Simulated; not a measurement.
**HfOs3 (Pm-3m): convergence test of the plane-wave cutoff, by script**

Wanted for HfOs3 (Pm-3m): a convergence test of the plane-wave cutoff.

Program: an electronic-structure code, driven from Python. Level of theory: DFT PBE, plane waves, PAW. These are calculated values, not measurements.

### 1 Starting point

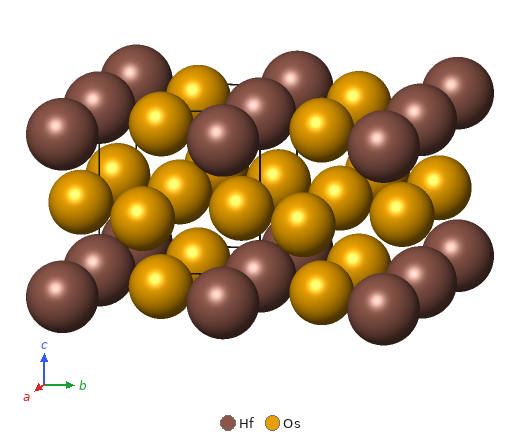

The starting structure, viewed slightly off an axis; hafnium brown, osmium amber. 2×2×1 cells are drawn. Atoms on cell faces are repeated.

No structure file is read: the coordinates are typed or built in the script.

### 2 The code

Contents of hfos3_ecut.py:

```python
# -*- coding: utf-8 -*-
import logging
import sys

import dft as az
from tabulate import tabulate

logging.basicConfig(stream=sys.stdout, format="[%(levelname)s] %(message)s")
log = logging.getLogger("calc")
log.setLevel(logging.INFO)

cell = (
    az.Lattice.of((3.973561, 0.0, 0.0), (0.0, 3.973561, 0.0), (0.0, 0.0, 3.973561))
    .atom("Hf", (0.0, 0.0, 0.0))
    .atom("Os", (0.5, 0.5, 0.0))
    .atom("Os", (0.5, 0.0, 0.5))
    .atom("Os", (0.0, 0.5, 0.5))
)

job = (
    cell.calculation()
    .functional("pbe")
    .kpoints(7, 7, 7)
    .occupations(az.OccupationsMethod.FERMI_DIRAC, width=0.1)
)

rows = []
for value in [300, 400, 500, 600]:
    data = job.basis(value).run(threads=1).report
    rows.append((value, data["free_energy_ev"] / len(data["lattice"]["sites"]), data["n_iterations"], data["n_pw"]))

print(tabulate(rows, headers=["cutoff (eV)", "F/atom (eV)", "iterations", "plane waves"], floatfmt=".4f", tablefmt="github"))

for row in rows[:-1]:
    shift = 1000 * (row[1] - rows[-1][1])
    log.info(f"{row[0]}: {shift:+.2f} meV/atom" + ("  (within 1 meV)" if abs(shift) < 1 else ""))
```

### 3 The run

Launch:

```bash
> python hfos3_ecut.py
```

The program printed:

```text
DeckWarning: basis.ecutwfc = 300 eV is below the records' recommended 420 eV, and the density's cutoff is lower with it unless basis.ecutrho_ratio is high enough to keep the records' density cutoff: compare with a run at a higher cutoff
DeckWarning: basis.ecutwfc = 400 eV is below the records' recommended 420 eV, and the density's cutoff is lower with it unless basis.ecutrho_ratio is high enough to keep the records' density cutoff: compare with a run at a higher cutoff
|   cutoff (eV) |   F/atom (eV) |   iterations |   plane waves |
|---------------|---------------|--------------|---------------|
|           300 |   -12468.6998 |            7 |           739 |
|           400 |   -12468.8249 |            7 |          1141 |
|           500 |   -12468.8273 |            7 |          1575 |
|           600 |   -12468.8277 |            7 |          2103 |
[INFO] 300: +127.92 meV/atom
[INFO] 400: +2.81 meV/atom
[INFO] 500: +0.41 meV/atom  (within 1 meV)
```

(Warnings from the package without file and line.)

Run time: 6.3 s. Hardware: 1 thread of Intel Xeon Platinum 8488C (Sapphire Rapids), shared host; peak memory 0.48 GiB.

### 4 The runs side by side

From the records of these 4 runs:

| run | cutoff (eV) | energy from run 4 (meV/atom) | SCF cycles | CPU time (s) |
| --- | --- | --- | --- | --- |
| 1 | 300 | 127.92 | 7 | 0.9 |
| 2 | 400 | 2.81 | 7 | 1.2 |
| 3 | 500 | 0.41 | 7 | 1.5 |
| 4 | 600 | 0.00 | 7 | 2 |

Energies are free energies F = E - TS of the smeared occupations. 

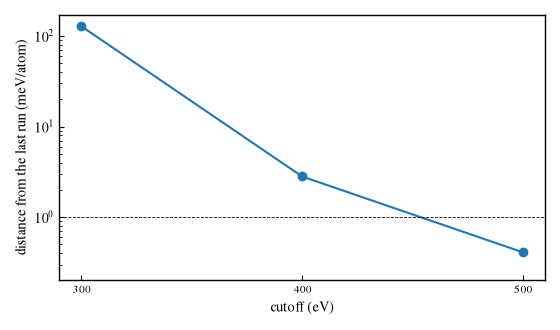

How far each run lies from the last one; the dashed line marks 1 meV/atom.

### 5 What came out

| quantity | value |
| --- | --- |
| runs compared | 4 |
| last run but one, from the last | +0.41 meV/atom |
| within 5 meV/atom of the last run from | 400 |

What this shows: Run 1 has a cutoff far under the recommended one, so what rests on it isn't a property of the system. From 500 eV on it stays within 1 meV an atom of the value at 600 eV; the first row (300 eV) is off by 127.9 meV and the last but one by 0.41 meV. The energy falls steadily, as expected when plane waves are added. No spin polarisation was allowed. For a metal this k-point mesh is coarse: on a finer one energies can move by several to tens of meV an atom and pressures by half a GPa or more, differences at one mesh by less. Spin-orbit coupling, which matters for elements this heavy, is left out. The structure comes from a database of computed cells and needn't be a stable or known phase. Shifts are counted from the last row, which is itself no proven limit.
